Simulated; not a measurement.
# AlSiH₅O: trial inputs and their diagnosis

3 inputs were typed for AlSiH₅O. Each is run as it stands; the log then has to tell whether the result can be used.

Computed with an electronic-structure code, Gaussian basis. Level: the settings change from run to run.

## Step 1: The relaxed structure

An earlier PBE0-D4/def2-TZVP relaxation fixed the geometry.

SMILES `[AlH2][O][SiH3]`, 8 atoms, charge 0, spin multiplicity 1.

Atoms are counted from 1 here; the program's logs count them from 0.

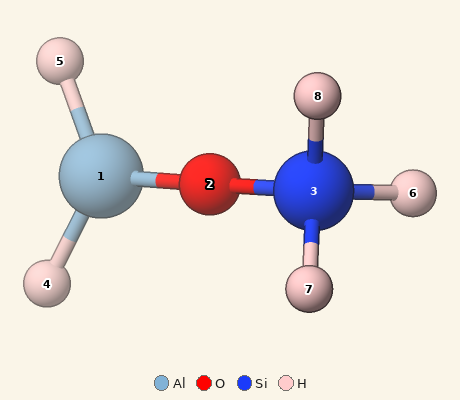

The structure; aluminium light blue, oxygen red, silicon blue, hydrogen pink; atoms are numbered from 1 in the order of the file.

## Step 2: Try 1

in.yaml

```yaml
crystal:
  periodic: [false, false, false]
  atoms:
    - {symbol: Al, position_ang: [-1.885147, 2.024193, -2.179931]}
    - {symbol: O, position_ang: [-0.176254, 0.166665, -0.249707]}
    - {symbol: Si, position_ang: [1.483450, -1.580056, 1.648412]}
    - {symbol: H, position_ang: [-4.602899, 1.086149, -2.978913]}
    - {symbol: H, position_ang: [-0.672077, 4.596147, -3.084924]}
    - {symbol: H, position_ang: [3.079432, -3.354650, 0.164741]}
    - {symbol: H, position_ang: [-0.204905, -3.069387, 3.331140]}
    - {symbol: H, position_ang: [3.152444, 0.023221, 3.243734]}
basis:
  gaussian: {orbitals: def2-SVP}
hamiltonian: {xc: {name: SPW92}}
output: {forces: true}
```

Run with:

```
$ dft run in.yaml --threads 4 --pin off --events-out ev --progress --plain --max-ram 10444MiB
```

Output, shortened:

```text
Functional definition: SPW92
  name "SPW92"
  cite "Dirac, Proc. Camb. Phil. Soc. 26, 376 (1930) doi:10.1017/S0305004100016108"
  cite "Slater, Phys. Rev. 81, 385 (1951) doi:10.1103/PhysRev.81.385"
  cite "Perdew & Wang, Phys. Rev. B 45, 13244 (1992) doi:10.1103/PhysRevB.45.13244"
[...]
822 factors; their error is unknown
[...]
mean field -16498.30069014 eV, -606.3013674127 hartree, gradient 2.2e-6 eV, S^2 0.000000; 8 other end points of the search recorded, 0 dependent functions left out
[...]
reference -16498.30075610 eV, -606.3013698368 hartree; 20, 20 occupied and 55, 55 virtual orbitals, 822 factors
Total energy: -16498.30075610 eV, -606.3013698368 hartree
Atom 0 at    -1.885147     2.024193    -2.179931 Å, force     0.196084     0.048308     0.218279 eV/Å
Atom 1 at    -0.176254     0.166665    -0.249707 Å, force     0.001102    -0.539584     0.178037 eV/Å
Atom 2 at     1.483450    -1.580056     1.648412 Å, force     0.133199     0.183976     0.105883 eV/Å
Atom 3 at    -4.602899     1.086149    -2.978913 Å, force     1.030992     0.294645     0.308812 eV/Å
Atom 4 at    -0.672077     4.596147    -3.084924 Å, force    -0.422705    -0.947331     0.318822 eV/Å
Atom 5 at     3.079432    -3.354650     0.164741 Å, force    -0.903799     0.964615     0.768511 eV/Å
Atom 6 at    -0.204905    -3.069387     3.331140 Å, force     0.920648     0.883357    -1.007471 eV/Å
Atom 7 at     3.152444     0.023221     3.243734 Å, force    -0.955520    -0.887986    -0.890874 eV/Å
Dipole moment:    -0.247465     0.144172    -0.208367 e Å
```

Run time: 1.6 s. Hardware: 4 threads of Intel Xeon 6975P-C, shared host.

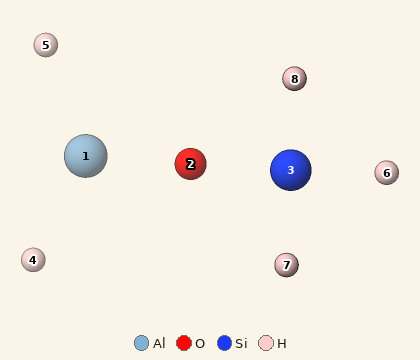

The geometry of this input.

Diagnosis: The run converged, but a converged run isn't a right one. The coordinates are in bohr but typed as ångström. The shortest distance is 2.81 Å (Si3–H6), against 1.49 Å in the relaxed molecule. Its energy is no property of the relaxed molecule. Cure: multiply the coordinates by 0.529177, or take them from the file in ångström.

## Step 3: Try 2

in.yaml

```yaml
crystal:
  periodic: [false, false, false]
  atoms:
    - {symbol: Al, position_ang: [-0.997576, 1.071157, -1.153569]}
    - {symbol: O, position_ang: [-0.093269, 0.088195, -0.132139]}
    - {symbol: Si, position_ang: [0.785008, -0.836129, 0.872302]}
    - {symbol: H, position_ang: [-2.435748, 0.574765, -1.576372]}
    - {symbol: H, position_ang: [-0.355648, 2.432175, -1.632471]}
    - {symbol: H, position_ang: [1.629564, -1.775204, 0.087177]}
    - {symbol: H, position_ang: [-0.108431, -1.624249, 1.762763]}
    - {symbol: H, position_ang: [1.668201, 0.012288, 1.716509]}
basis:
  gaussian: {orbitals: pcseg-2, nuclear_model: gaussian}
total_charge: -1
magnetization: {spin_polarized: true, initial_magnetization: 2}
hamiltonian: {xc: {name: rPW86-PBE}, dispersion: d3bj}
output: {forces: true}
```

Launched as before.

Output:

```text
Error: a molecule whose nuclei and cores have a total charge of 40 cannot have a net charge of -1 together with 2 unpaired electrons
```

Run time: 0.05 s. Hardware: 4 threads of Intel Xeon 6975P-C, shared host.

**Diagnosis.** The program refused the input. The number of unpaired electrons doesn't fit the electron count. Fix: make charge and initial_magnetization agree: an even electron count takes an even number of unpaired electrons.

## Step 4: Try 3

in.yaml

```yaml
crystal:
  periodic: [true, true, true]
  atoms:
    - {symbol: Al, position_ang: [-0.858215, 1.183563, -1.159448]}
    - {symbol: O, position_ang: [-0.141289, -0.042321, -0.167318]}
    - {symbol: Si, position_ang: [0.733802, -0.874751, 0.850887]}
    - {symbol: H, position_ang: [-2.441416, 0.551055, -1.512057]}
    - {symbol: H, position_ang: [-0.424563, 2.404646, -1.594168]}
    - {symbol: H, position_ang: [1.703940, -1.800419, 0.129232]}
    - {symbol: H, position_ang: [-0.096934, -1.695363, 1.830387]}
    - {symbol: H, position_ang: [1.714118, -0.045231, 1.613098]}
basis:
  gaussian: {orbitals: aug-pcseg-2, fitting: {mean_field: def2-universal-jkfit}}
hamiltonian: {xc: {name: wB97X}}
output: {forces: true}
```

Same command.

Output:

```text
Error: YAML parse error: error: line 2 column 3: crystal: missing field `lattice` (a structure is typed as `lattice` and `atoms`, a molecule's as `atoms` in Å alone, or read from a run's directory, `checkpoint`)
 --> <input>:2:3
  |
1 | crystal:
2 |   periodic: [true, true, true]
  |   ^ crystal: missing field `lattice` (a structure is typed as `lattice` and `atoms`, a molecule's as `atoms` in Å alone, or read from a run's directory, `checkpoint`)
3 |   atoms:
4 |     - {symbol: Al, position_ang: [-0.858215, 1.183563, -1.159448]}
  |
```

It took 0.05 s on 4 threads of Intel Xeon 6975P-C, shared host.

Diagnosis: The program refused the input. The molecule is marked periodic without a cell. Its coordinates are also moved off the relaxed structure. Fix: set periodic to false, or give a lattice.

## Step 5: How the tries ended

```csv
try,level,ended,cause,time
1,SPW92/def2-SVP,converged,the coordinates are in bohr but typed as ångström,1.6 s
2,rPW86-PBE/pcseg-2,refused,the number of unpaired electrons doesn't fit the electron count,0.05 s
3,wB97X/aug-pcseg-2,refused,the molecule is marked periodic without a cell,0.05 s
```

**Reading.** 1 converged, 2 refused. A refusal costs next to no computing time. The dangerous case is the input that converges on a wrong geometry, charge, spin, basis or grid: often only a look at the input shows it.
